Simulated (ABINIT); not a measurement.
System: Bi, space group Im-3m (No. 229).

Starting cell:
```
CELL_PARAMETERS angstrom
-1.98143 1.98143 1.98143
1.98143 -1.98143 1.98143
1.98143 1.98143 -1.98143
ATOMIC_POSITIONS crystal
Bi 0.00000 0.00000 0.00000
```

How it was computed, with ABINIT 10.8.3: plane-wave DFT, no spin polarisation; energies at scaled volumes of the given cell, shape and fractions fixed, counted from the fit's minimum, third-order Birch-Murnaghan fit. Level: AM05.

```
         setting                      value
          k mesh                      9×9×9
     occupations                Fermi–Dirac
  smearing width                    0.05 eV
      potentials           JTH PAW PBE v2.0
     wave cutoff                   408.2 eV
program settings  ecut fine grid 816.342 eV
```

Describe the result: the energy against volume. The volume takes the values 29.25, 29.87, 30.49, 31.12, 31.74, 32.36, 32.98 Å³/atom.

A third-order Birch–Murnaghan fit gives V0 = 30.08 Å³/atom, B0 = 59.3 GPa and B′ = 4.7. The energy is 4.45 meV/atom at volume 29.25 Å³/atom and 43.44 meV/atom at 32.98 Å³/atom; the lowest computed point is at volume 29.87 Å³/atom (0.43 meV/atom), and no other minimum shows.

```tsv
volume (Å³/atom)	energy (meV/atom)
29.25	4.45
29.87	0.43
30.49	0.84
31.12	6.13
31.74	15.46
32.36	27.61
32.98	43.44
```

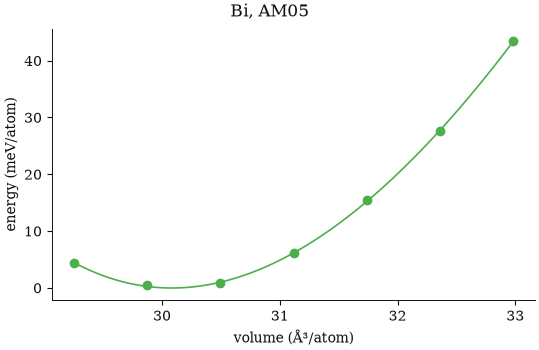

Keep in mind: pressures at fixed basis lie under the slope of the energies; spin-orbit coupling left out, heavy elements; the cutoff is too low for a sound stress, which is left out.

The AM05 equation of state behind this took 55 s (wall time) on one thread of Arm Neoverse V1. The command was `abinit run.abi > log 2>&1`. The host was shared, so the time is rough.
